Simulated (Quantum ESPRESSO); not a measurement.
# TaS2 (P6_3/mmc): functionals and potentials for phonons, part 2 of 4

Aim: how far do the phonons of TaS2 (P6_3/mmc) hang on the functional and the potentials?

Quantum ESPRESSO 7.5; DFT LDA, scalar-relativistic, plane waves, PseudoDojo norm-conserving pseudopotentials.

So far. Step 2 (A first look): No gap opens on this mesh, so smearing is kept; the start stands at -4.9 GPa. Step 4 (Self-consistent run for the response): The cell stands at -0.0053 GPa, close enough for phonons.

## Step 5: Linear response at Γ

At q = 0 one unit cell holds all displacements; symmetry groups them into irreducible representations that are solved one by one. With smeared occupations no response to a homogeneous field can be asked.

ph.in

```
phonons
&INPUTPH
  prefix       = 'x'
  outdir       = './tmp'
  fildyn       = 'g.dyn'
  tr2_ph       = 1.0d-18
  alpha_mix(1) = 0.4
  nmix_ph      = 8
/
0.000000000000 0.000000000000 0.000000000000
```

Launch:

```bash
$ OMP_NUM_THREADS=1 mpirun -n 8 ph.x -nk 8 -in ph.in > ph.out
```

The program printed:

```text
[banners, grids, parts of the stress and lines that vanish by symmetry left out]
[banner, memory and clock lines left out]
Program PHONON v.7.5

     ./tmp/x.save/

     IMPORTANT: XC functional enforced from input :
     Exchange-correlation= PW
                           (   1   4   0   0   0   0   0)
     Any further DFT definition will be discarded
     Please, verify this is what you really want

     G-vector sticks info

     Reading collected, re-writing distributed wavefunctions in ./tmp/

     Number and degeneracy of irreps per q-point
       N         xq(1)         xq(2)         xq(3)   N irreps
       1   0.000000000   0.000000000   0.000000000      12
        1   1   1   2   2   2   1   1   1   2   2   2

     Calculation of q =    0.0000000   0.0000000   0.0000000

     phonons

     bravais-lattice index     =            4
     lattice parameter (alat)  =       6.1691  a.u.
     unit-cell volume          =     720.2292 (a.u.)^3
     number of atoms/cell      =            6
     number of atomic types    =            2
     kinetic-energy cut-off    =      58.0000  Ry
     charge density cut-off    =     232.0000  Ry
     convergence threshold     =      1.0E-18
     beta                      =       0.4000
     number of iterations used =            8
     Exchange-correlation= PW
                           (   1   4   0   0   0   0   0)

     celldm(1)=    6.16912  celldm(2)=    0.00000  celldm(3)=    3.54218
     celldm(4)=    0.00000  celldm(5)=    0.00000  celldm(6)=    0.00000

     crystal axes: (cart. coord. in units of alat)
               a(1) = (  1.0000  0.0000  0.0000 )
               a(2) = ( -0.5000  0.8660  0.0000 )
               a(3) = (  0.0000  0.0000  3.5422 )

     reciprocal axes: (cart. coord. in units 2 pi/alat)
               b(1) = (  1.0000  0.5774 -0.0000 )
               b(2) = (  0.0000  1.1547  0.0000 )
               b(3) = (  0.0000 -0.0000  0.2823 )

     Atoms inside the unit cell:

     Cartesian axes

     site n.  atom      mass           positions (alat units)
        1  Ta    180.9479   tau(    1) = (    0.00000    0.00000    0.88554  )
        2  Ta    180.9479   tau(    2) = (    0.00000    0.00000    2.65663  )
        3  S      32.0600   tau(    3) = (   -0.00000    0.57735    0.41056  )
        4  S      32.0600   tau(    4) = (    0.50000    0.28868    2.18165  )
        5  S      32.0600   tau(    5) = (   -0.00000    0.57735    1.36053  )
        6  S      32.0600   tau(    6) = (    0.50000    0.28868    3.13161  )

     Computing dynamical matrix for
                    q = (   0.0000000   0.0000000   0.0000000 )

     25 Sym.Ops. (with q -> -q+G )

     G cutoff =  223.6530  (  42843 G-vectors)     FFT grid: ( 30, 30,108)

     number of k points=    57  Marzari-Vanderbilt smearing, width (Ry)=  0.0200
                       cart. coord. in units 2pi/alat
        k(    1) = (   0.0000000   0.0000000   0.0000000), wk =   0.0034722
        k(    2) = (   0.0000000   0.0000000   0.0705780), wk =   0.0069444
        k(    3) = (   0.0000000   0.0000000  -0.1411561), wk =   0.0034722
        [... further k-points left out ...]

     PseudoPot. # 1 for Ta read from file:
     ./pseudo/Ta.upf
     Pseudo is Norm-conserving + core correction, Zval = 13.0
     Using radial grid of 1432 points,  8 beta functions with:
                l(1) =   0
                l(2) =   0
                l(3) =   1
                l(4) =   1
                l(5) =   2
                l(6) =   2
                l(7) =   3
                l(8) =   3

     PseudoPot. # 2 for S  read from file:
     ./pseudo/S.upf
     Pseudo is Norm-conserving + core correction, Zval =  6.0
     Using radial grid of 1132 points,  6 beta functions with:
                l(1) =   0
                l(2) =   0
                l(3) =   1
                l(4) =   1
                l(5) =   2
                l(6) =   2

     Mode symmetry, D_6h(6/mmm) point group:

     Atomic displacements:
     There are   12 irreducible representations

     Representation     1      1 modes -  To be done

     Representation     2      1 modes -  To be done

     Representation     3      1 modes -  To be done

     Representation     4      2 modes -  To be done

     Representation     5      2 modes -  To be done

     Representation     6      2 modes -  To be done

     Representation     7      1 modes -  To be done

     Representation     8      1 modes -  To be done

     Representation     9      1 modes -  To be done

     Representation    10      2 modes -  To be done

     Representation    11      2 modes -  To be done

     Representation    12      2 modes -  To be done

     Alpha used in Ewald sum =   2.1000

     Representation #   1 mode #   1

     Self-consistent Calculation

     Pert. #  1: Fermi energy shift (Ry) =     4.6851E-01     1.6156E-27

      iter #   1   av.it.:   7.5
      thresh= 1.000E-02 alpha_mix =  0.400 |ddv_scf|^2 =  3.410E-05

     Pert. #  1: Fermi energy shift (Ry) =    -4.9039E-01     2.5849E-26

      iter #   2   av.it.:  12.7
      thresh= 5.840E-04 alpha_mix =  0.400 |ddv_scf|^2 =  4.599E-05

     Pert. #  1: Fermi energy shift (Ry) =     5.2130E-02     8.0779E-28

      iter #   3   av.it.:  11.8
      thresh= 6.781E-04 alpha_mix =  0.400 |ddv_scf|^2 =  1.898E-07

     Pert. #  1: Fermi energy shift (Ry) =     1.8626E-02    -2.5849E-26

      iter #   4   av.it.:  11.3
      thresh= 4.357E-05 alpha_mix =  0.400 |ddv_scf|^2 =  1.153E-09

     Pert. #  1: Fermi energy shift (Ry) =     1.7064E-02     1.6156E-27

      iter #   5   av.it.:  13.1
      thresh= 3.395E-06 alpha_mix =  0.400 |ddv_scf|^2 =  3.272E-11

     Pert. #  1: Fermi energy shift (Ry) =     1.8159E-02     8.0779E-28

      iter #   6   av.it.:  12.5
      thresh= 5.720E-07 alpha_mix =  0.400 |ddv_scf|^2 =  4.521E-12

     Pert. #  1: Fermi energy shift (Ry) =     1.8848E-02     8.0779E-28

      iter #   7   av.it.:  13.0
      thresh= 2.126E-07 alpha_mix =  0.400 |ddv_scf|^2 =  1.039E-13

     Pert. #  1: Fermi energy shift (Ry) =     1.8888E-02     8.0779E-28

      iter #   8   av.it.:  13.1
      thresh= 3.224E-08 alpha_mix =  0.400 |ddv_scf|^2 =  1.822E-15

     Pert. #  1: Fermi energy shift (Ry) =     1.8881E-02     8.0779E-28

      iter #   9   av.it.:  13.4
      thresh= 4.268E-09 alpha_mix =  0.400 |ddv_scf|^2 =  6.075E-17

     Pert. #  1: Fermi energy shift (Ry) =     1.8879E-02     8.0779E-28

      iter #  10   av.it.:  13.6
      thresh= 7.794E-10 alpha_mix =  0.400 |ddv_scf|^2 =  3.547E-18

     Pert. #  1: Fermi energy shift (Ry) =     1.8879E-02     8.0779E-28

      iter #  11   av.it.:  13.3
      thresh= 1.883E-10 alpha_mix =  0.400 |ddv_scf|^2 =  4.615E-20

     End of self-consistent calculation

     Convergence has been achieved

     Representation #   2 mode #   2

     Self-consistent Calculation
      iter #   1   av.it.:   7.3
      thresh= 1.000E-02 alpha_mix =  0.400 |ddv_scf|^2 =  5.518E-04
      iter #   2   av.it.:  11.5
      thresh= 2.349E-03 alpha_mix =  0.400 |ddv_scf|^2 =  7.971E-03
      iter #   3   av.it.:   9.1
      thresh= 8.928E-03 alpha_mix =  0.400 |ddv_scf|^2 =  4.999E-07
[...]
End of self-consistent calculation

     Convergence has been achieved

     Representation #   3 mode #   3

     Self-consistent Calculation
[...]
End of self-consistent calculation

     Convergence has been achieved

     Representation #   4 modes #   4   5

     Self-consistent Calculation
[...]
End of self-consistent calculation

     Convergence has been achieved

     Representation #   5 modes #   6   7

     Self-consistent Calculation
[...]
End of self-consistent calculation

     Convergence has been achieved

     Representation #   6 modes #   8   9

     Self-consistent Calculation
[...]
End of self-consistent calculation

     Convergence has been achieved

     Representation #   7 mode #  10

     Self-consistent Calculation
[...]
End of self-consistent calculation

     Convergence has been achieved

     Representation #   8 mode #  11

     Self-consistent Calculation
[...]
End of self-consistent calculation

     Convergence has been achieved

     Representation #   9 mode #  12

     Self-consistent Calculation
[...]
End of self-consistent calculation

     Convergence has been achieved

     Representation #  10 modes #  13  14

     Self-consistent Calculation
[...]
End of self-consistent calculation

     Convergence has been achieved

     Representation #  11 modes #  15  16

     Self-consistent Calculation
[...]
End of self-consistent calculation

     Convergence has been achieved

     Representation #  12 modes #  17  18

     Self-consistent Calculation
[...]
iter #   3   av.it.:  14.0
      thresh= 6.426E-06 alpha_mix =  0.400 |ddv_scf|^2 =  1.989E-10
      iter #   4   av.it.:  14.0
      thresh= 1.410E-06 alpha_mix =  0.400 |ddv_scf|^2 =  8.448E-13
      iter #   5   av.it.:  14.5
      thresh= 9.191E-08 alpha_mix =  0.400 |ddv_scf|^2 =  6.043E-14
      iter #   6   av.it.:  14.7
      thresh= 2.458E-08 alpha_mix =  0.400 |ddv_scf|^2 =  4.040E-15
      iter #   7   av.it.:  14.7
      thresh= 6.356E-09 alpha_mix =  0.400 |ddv_scf|^2 =  2.206E-17
      iter #   8   av.it.:  14.6
      thresh= 4.697E-10 alpha_mix =  0.400 |ddv_scf|^2 =  1.138E-18
      iter #   9   av.it.:  14.4
      thresh= 1.067E-10 alpha_mix =  0.400 |ddv_scf|^2 =  6.475E-20

     End of self-consistent calculation

     Convergence has been achieved

     Number of q in the star =    1
     List of q in the star:
          1   0.000000000   0.000000000   0.000000000

     Diagonalizing the dynamical matrix

     q = (    0.000000000   0.000000000   0.000000000 )

 **************************************************************************
     freq (    1) =      -0.004045 [THz] =      -0.134931 [cm-1]
     freq (    2) =      -0.004045 [THz] =      -0.134931 [cm-1]
     freq (    3) =       0.013901 [THz] =       0.463677 [cm-1]
     freq (    4) =       0.935309 [THz] =      31.198539 [cm-1]
     freq (    5) =       0.935309 [THz] =      31.198539 [cm-1]
     freq (    6) =       1.494915 [THz] =      49.865013 [cm-1]
     freq (    7) =       6.779850 [THz] =     226.151442 [cm-1]
     freq (    8) =       6.779850 [THz] =     226.151442 [cm-1]
     freq (    9) =       7.032979 [THz] =     234.594941 [cm-1]
     freq (   10) =       7.032979 [THz] =     234.594941 [cm-1]
     freq (   11) =       8.637571 [THz] =     288.118371 [cm-1]
     freq (   12) =       8.637571 [THz] =     288.118371 [cm-1]
     freq (   13) =       8.770891 [THz] =     292.565424 [cm-1]
     freq (   14) =       8.770891 [THz] =     292.565424 [cm-1]
     freq (   15) =      10.608334 [THz] =     353.855942 [cm-1]
     freq (   16) =      11.609213 [THz] =     387.241674 [cm-1]
     freq (   17) =      11.639832 [THz] =     388.262997 [cm-1]
     freq (   18) =      11.966745 [THz] =     399.167649 [cm-1]
 **************************************************************************

     Mode symmetry, D_6h(6/mmm) point group:

     freq (   1-   2) =         -0.1  [cm-1]   --> E_1u            I
     freq (   3-   3) =          0.5  [cm-1]   --> A_2u            I
     freq (   4-   5) =         31.2  [cm-1]   --> E_2g            R
     freq (   6-   6) =         49.9  [cm-1]   --> B_1g
     freq (   7-   8) =        226.2  [cm-1]   --> E_1g            R
     freq (   9-  10) =        234.6  [cm-1]   --> E_2u
     freq (  11-  12) =        288.1  [cm-1]   --> E_2g            R
     freq (  13-  14) =        292.6  [cm-1]   --> E_1u            I
     freq (  15-  15) =        353.9  [cm-1]   --> A_2u            I
     freq (  16-  16) =        387.2  [cm-1]   --> B_2u
     freq (  17-  17) =        388.3  [cm-1]   --> B_1g
     freq (  18-  18) =        399.2  [cm-1]   --> A_1g            R
```

It took 20 min on 8 MPI ranks of Arm Neoverse V2, shared host; 2.7 h of CPU time.

Numbers from this step:

```yaml
largest_acoustic_frequency_at_the_zone_centre_before_the_sum_rule: 0.46 cm⁻¹
highest_optical_zone_centre_mode_no_lo_to_term: 399.2 cm⁻¹
lowest_optical_zone_centre_mode: 31.2 cm⁻¹
```

The acoustic modes at Γ come out as far as 0.5 cm⁻¹ from zero, where they should vanish, a small numerical error.

## Step 6: Modes with the sum rule

A rigid shift of the crystal must cost nothing, but grids and finite bases break this; the acoustic sum rule is imposed before the matrix is diagonalised again.

dynmat.in

```
&INPUT
  fildyn = 'g.dyn'
  asr    = 'crystal'
  fileig = 'dynmat.eig'
/
```

Launch:

```bash
$ dynmat.x -in dynmat.in > dynmat.out
```

The program printed:

```text
[banner, memory and clock lines left out]
Program DYNMAT v.7.5

     Reading Dynamical Matrix from file g.dyn
     ...Force constants read
     ...epsilon and Z* not read (not found on file)
     Acoustic Sum Rule: || Z*(ASR) - Z*(orig)|| =    0.000000E+00
     Acoustic Sum Rule: ||dyn(ASR) - dyn(orig)||=    1.880771E-06
     A direction for q was not specified:TO-LO splitting will be absent

     Polarizability (A^3 units)
     multiply by 1.000000 for Clausius-Mossotti correction
         0.000000    0.000000    0.000000
         0.000000    0.000000    0.000000
         0.000000    0.000000    0.000000

     IR activities are in (D/A)^2/amu units

# mode   [cm-1]    [THz]      IR
    1     -0.00   -0.0000    0.0000
    2      0.00    0.0000    0.0000
    3      0.00    0.0000    0.0000
    4     31.20    0.9353    0.0000
    5     31.20    0.9353    0.0000
    6     49.87    1.4949    0.0000
    7    226.15    6.7798    0.0000
    8    226.15    6.7798    0.0000
    9    234.59    7.0330    0.0000
   10    234.59    7.0330    0.0000
   11    288.12    8.6376    0.0000
   12    288.12    8.6376    0.0000
   13    292.57    8.7709    0.0000
   14    292.57    8.7709    0.0000
   15    353.86   10.6083    0.0000
   16    387.24   11.6092    0.0000
   17    388.26   11.6398    0.0000
   18    399.17   11.9667    0.0000

[end of the log left out, with the tail of the file of modes that dynmat.x writes under the same name]
```

It took 0.48 s on 1 thread.

Unit eigenvectors of the mass-weighted matrix after the sum rule; no LO-TO term. Modes at Γ, with each element's share of the kinetic energy:

| mode | frequency (cm⁻¹) | Ta % | S % |
| --- | --- | --- | --- |
| 1 | 0.0 | 74 | 26 |
| 2 | 0.0 | 74 | 26 |
| 3 | 0.0 | 74 | 26 |
| 4 | 31.2 | 75 | 25 |
| 5 | 31.2 | 75 | 25 |
| 6 | 49.9 | 77 | 23 |
| 7 | 226.2 | 0 | 100 |
| 8 | 226.2 | 0 | 100 |
| 9 | 234.6 | 0 | 100 |
| 10 | 234.6 | 0 | 100 |
| 11 | 288.1 | 25 | 75 |
| 12 | 288.1 | 25 | 75 |
| 13 | 292.6 | 26 | 74 |
| 14 | 292.6 | 26 | 74 |
| 15 | 353.9 | 26 | 74 |
| 16 | 387.2 | 0 | 100 |
| 17 | 388.3 | 23 | 77 |
| 18 | 399.2 | 0 | 100 |

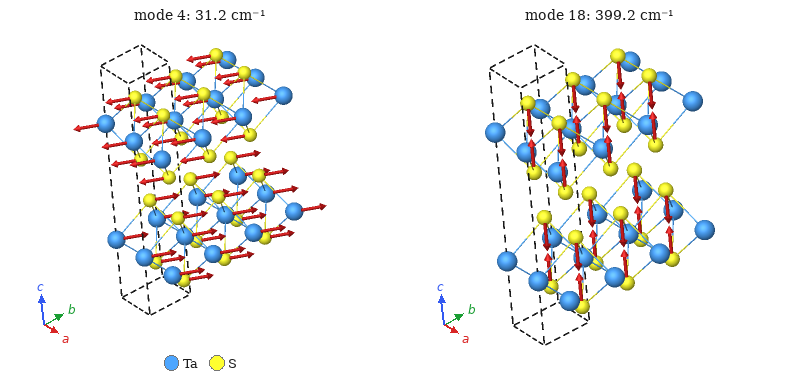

Displacement patterns of modes 4 and 18 at Γ; arrows are exaggerated. Bonds to atoms that aren't drawn are left out. 2×3×1 cells are drawn. Some periodic images of atoms are drawn too.

The rule moves no optical mode by more than 0.1 cm⁻¹.

## Step 7: Relaxing the cell and atoms, PBE, PseudoDojo NC

Each level has its own equilibrium cell, and frequencies belong to that cell.

The potential files change with the level, under the same file names as before.

This step: DFT PBE, scalar-relativistic, plane waves, PseudoDojo norm-conserving pseudopotentials (Quantum ESPRESSO 7.5).

relax.in

```
&CONTROL
  calculation   = 'vc-relax'
  prefix        = 'x'
  outdir        = './tmp'
  pseudo_dir    = './pseudo'
  tprnfor       = .true.
  tstress       = .true.
  forc_conv_thr = 2.0d-05
  etot_conv_thr = 1.0d-07
  nstep         = 40
/
&SYSTEM
  ibrav       = 4
  celldm(1)   = 6.16912044
  celldm(3)   = 3.54217791
  nat         = 6
  ntyp        = 2
  ecutwfc     = 70
  occupations = 'smearing'
  smearing    = 'mv'
  degauss     = 0.02
/
&ELECTRONS
  conv_thr         = 1.0d-11
  mixing_beta      = 0.7
  electron_maxstep = 100
/
&IONS
/
&CELL
  press_conv_thr = 0.2
/
ATOMIC_SPECIES
 Ta    180.9479  Ta.upf
 S      32.0600  S.upf
ATOMIC_POSITIONS crystal
 Ta     0.000000000   0.000000000   0.250000000
 Ta     0.000000000   0.000000000   0.750000000
 S      0.333333333   0.666666667   0.115907047
 S      0.666666667   0.333333333   0.615907047
 S      0.333333333   0.666666667   0.384092953
 S      0.666666667   0.333333333   0.884092953
K_POINTS automatic
 12 12 4 0 0 0
```

Launch:

```bash
$ OMP_NUM_THREADS=1 mpirun -n 8 pw.x -nk 8 -in relax.in > relax.out
```

The program printed:

```text
[banners, grids, parts of the stress and lines that vanish by symmetry left out]
[banner, memory and clock lines left out]
Program PWSCF v.7.5

[...]
kinetic-energy cutoff     =      70.0000  Ry
     charge density cutoff     =     280.0000  Ry
     scf convergence threshold =      1.0E-11
[...]
energy convergence thresh.=      1.0E-07
     force convergence thresh. =      2.0E-05
     press convergence thresh. =      2.0E-01
     Exchange-correlation= PBE
                           (   1   4   3   4   0   0   0)
[...]
24 Sym. Ops., with inversion, found (12 have fractional translation)
[...]
number of k points=    57  Marzari-Vanderbilt smearing, width (Ry)=  0.0200
[...]
End of self-consistent calculation
[...]
the Fermi energy is    10.9538 ev
!    total energy              =    -348.88668033 Ry
[...]
c_bands:  3 eigenvalues not converged
[...]
c_bands:  3 eigenvalues not converged
[...]
c_bands:  1 eigenvalues not converged
[...]
End of self-consistent calculation
[...]
the Fermi energy is     7.6878 ev
!    total energy              =    -348.91111336 Ry
[...]
convergence has been achieved in  23 iterations
[...]
atom    1 type  1   force =     0.00000000    0.00000000    0.00000000
     atom    2 type  1   force =     0.00000000    0.00000000    0.00000000
     atom    3 type  2   force =    -0.00000000   -0.00000000    0.00001508
     atom    4 type  2   force =     0.00000000    0.00000000    0.00001508
     atom    5 type  2   force =    -0.00000000   -0.00000000   -0.00001508
     atom    6 type  2   force =     0.00000000   -0.00000000   -0.00001508
     Total force =     0.000030     Total SCF correction =     0.000000
[...]
total   stress  (Ry/bohr**3)                   (kbar)     P=        0.17
[...]
XML data file, charge density, pseudopotentials, collected wavefunctions
```

It took 11 min on 8 MPI ranks; 1.5 h of CPU time.

Step by step:

| step | energy less that of the first step (eV) | largest force (eV/Å) | volume (Å³) |
| --- | --- | --- | --- |
| 1 | 0.0000 | 0.4533 | 106.73 |
| 2 | -0.1532 | 0.4169 | 111.69 |
| 3 | -0.1740 | 0.3880 | 112.84 |
| 4 | -0.1942 | 0.3073 | 113.97 |
| 5 | -0.2163 | 0.1924 | 115.51 |
| 6 | -0.2363 | 0.0764 | 117.28 |
| 7 | -0.2566 | 0.0319 | 119.42 |
| 8 | -0.2795 | 0.1194 | 122.07 |
| 9 | -0.3055 | 0.1594 | 125.43 |
| 10 | -0.3237 | 0.1044 | 128.32 |
| 11 | -0.3295 | 0.0252 | 130.26 |
| 12 | -0.3302 | 0.0023 | 131.31 |
| 13 | -0.3304 | 0.0024 | 132.05 |
| 14 | -0.3305 | 0.0019 | 132.61 |
| 15 | -0.3305 | 0.0008 | 132.71 |
| 16 | -0.3305 | 0.0001 | 132.70 |
| 17 | -0.3324 | 0.0004 | 132.70 |

| cell as run | before | after | change |
| --- | --- | --- | --- |
| a (Å) | 3.265 | 3.340 | +2.3 % |
| b (Å) | 3.265 | 3.340 | +2.3 % |
| c (Å) | 11.564 | 13.735 | +18.8 % |
| volume (Å³/atom) | 17.79 | 22.12 | +24.3 % |

The atoms that moved most (Å, as changes of fractional coordinates times the final cell):

| atom | dx | dy | dz | length |
| --- | --- | --- | --- | --- |
| S4 | 0.000 | 0.000 | 0.279 | 0.279 |
| S3 | 0.000 | 0.000 | 0.279 | 0.279 |
| S6 | 0.000 | 0.000 | -0.279 | 0.279 |
| S5 | 0.000 | 0.000 | -0.279 | 0.279 |

The relaxed structure:

```
Ta S
1.0
     3.33999    0.00000    0.00000
    -1.66999    2.89251    0.00000
     0.00000    0.00000   13.73517
Ta S
2 4
Cartesian
  0.0000 0.0000 3.4338
  0.0000 0.0000 10.3014
  0.0000 1.9283 1.8705
  1.6700 0.9642 8.7381
  0.0000 1.9283 4.9971
  1.6700 0.9642 11.8646
```

Numbers from this step:

| Item | Value |
| --- | --- |
| volume per atom | 22.12 Å³ |
| pressure | 0.017 GPa |

The volume changes by +24.3 % from the cell with which this run began.

(Continued in part 3 of 4.)

[Host names and launcher messages were left out of these logs when they were recorded.]

[Logs are printed without paths, hosts, clocks, repeated set-up lines and the standing remarks that a program may print on its own settings, such as how far it seeks lower states.]

[Hosts, paths, dates, database ids (printed as entryN), source tags and the programs' standing remarks are cut or masked in the printed files.]
